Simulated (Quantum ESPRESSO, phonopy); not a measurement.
## BP: gap against volume, fitted and tested on a withheld row

System: BP, 1 B and 1 P in the cell, space group F-43m. From the study “BP (F-43m): phonons against volume”.

Method: DFT PBE, scalar-relativistic, plane waves, GBRV ultrasoft pseudopotentials (Quantum ESPRESSO 7.5). Settings shared by all rows: cutoff 40 Ry. The supercell is 8.0 Å across at its narrowest and was not tested against a larger one: only its own wavevectors are exact, and acoustic branches between them, with the entropy at low temperature, can be off.

The table, with one value held back:

| volume (Å³/atom) | gap (eV) |
| --- | --- |
| 11.395 | 1.213 |
| 11.571 | 1.235 |
| 11.747 | 1.257 |
| 11.924 | 1.278 |
| 12.1 | 1.298 |
| 12.335 | ? |

**Question.** What gap should the row at volume = 12.335 Å³/atom hold? Fit a suitable law to the other rows.

**Law.** While the same band edges bound the gap, it moves smoothly with the deformation; a parabola in u = ln(V/11.924) holds the slope and its change. In symbols, E_g = c0 + c1 u + c2 u², with gap in eV.

**Fit.** Least squares on 5 rows gives c0 = 1.27789, c1 = 1.3911 and c2 = -0.91006.

| volume (Å³/atom) | u | computed | fit | computed − fit |
| --- | --- | --- | --- | --- |
| 11.395 | -0.045379 | 1.213 | 1.2129 | 0.0001 |
| 11.571 | -0.030051 | 1.235 | 1.2353 | -0.0003 |
| 11.747 | -0.014955 | 1.257 | 1.2569 | 0.0001 |
| 11.924 | 0 | 1.278 | 1.2779 | 0.0001 |
| 12.1 | 0.014652 | 1.298 | 1.2981 | -0.0001 |

The slope at u = 0 is 1.39 eV per unit of ln V, the volume deformation potential of the gap.

**Prediction.** At volume = 12.335 Å³/atom, u = 0.033888, so the law predicts 1.3240 eV. The computed value is 1.324 eV, within one unit of its last digit of the prediction. The row lies beyond the fitted rows, so this is an extrapolation. The miss is of the size of the rounding of the printed values.

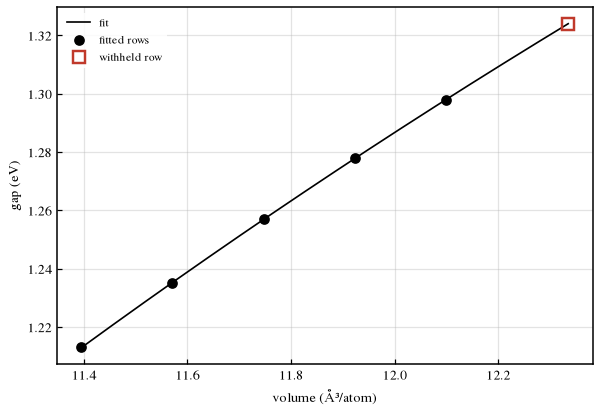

The rows, the fitted law and the withheld row.

Measured cost of this study's runs, whether or not they are used above (PBE, BP, cutoff 40 Ry), on shared hosts:

| program | run | atoms | k-mesh | supercell | hardware | runs | wall time |
| --- | --- | --- | --- | --- | --- | --- | --- |
| Quantum ESPRESSO's pw.x | SCF | 2 | 6×6×6 | – | 8 MPI ranks of Arm Neoverse V1 | 1 | 1.2 s |
| Quantum ESPRESSO's pw.x | cell relaxation | 2 | 10×10×10 | – | 8 MPI ranks of Arm Neoverse V1 | 1 | 4.1 s |
| Quantum ESPRESSO's pw.x | SCF | 2 | 12×12×12 | – | 8 MPI ranks of Arm Neoverse V1 | 6 | 1.9 to 2.1 s each |
| Quantum ESPRESSO's ph.x | phonons by linear response | 2 | 12×12×12 | – | 8 MPI ranks of Arm Neoverse V1 | 6 | 16 to 18 s each |
| Quantum ESPRESSO's pw.x | SCF | 54 in the unit cell | 3×3×3 | 3×3×3 | 4 MPI ranks of Arm Neoverse V1 | 7 | 11 to 14 min each |

Each time is that of one step. Some steps read the files of earlier runs, which need not all be listed here.

[Hosts, paths, dates, database ids (printed as entryN), source tags and the programs' standing remarks are cut or masked in the printed files.]

[A step with changed settings may run another functional than the one named; its input shows which.]
